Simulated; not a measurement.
# Which transitions make the dielectric constant of BaTiO₃?

BaTiO₃ (space group P4mm, No. 99), a = 4.000 Å and c = 4.018 Å. The program computed the response with LDA, from independent transitions between the bands, on a mesh of 8 × 8 × 8 k-points with the bands interpolated in between, with Gaussian lines of 0.17 eV full width. The field points across the optic axis.

All transitions between bands add to the electrons' share of the dielectric constant, ε∞, each weighted by the inverse of its energy.

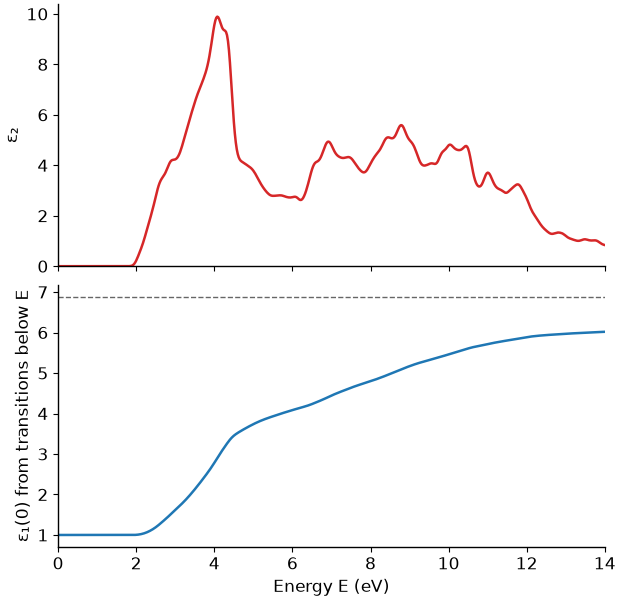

The lower curve adds up the transitions by ε₁(0) = 1 + (2/π) ∫ ε₂(E)/E dE, from zero to the energy on the axis. The dashed line marks where the run's own curve of ε₁ starts, 6.88. Half of what exceeds 1 is reached at 5.5 eV; transitions above 8 eV add 2.09. The integral ends at 6.02; the missing 0.87 belongs to transitions beyond the plot. Weighted with E instead of 1/E, the same integral counts electrons: up to 14 eV it comes to 9.7 electrons for each BaTiO₃.

Local fields, left out here, as a rule lower ε∞. The attraction between electron and hole is left out; it would move strength to lower energies. LDA as a rule gives too small a gap, and with it too large a dielectric constant.

The run (SCF, optical response and bands, LDA, BaTiO3, 5 atoms, k-mesh 6×6×6, cutoff 420 eV, dense mesh 8×8×8) took 64 s on 4 threads of Intel Xeon at 2.50GHz (Skylake/Cascade Lake), shared host.
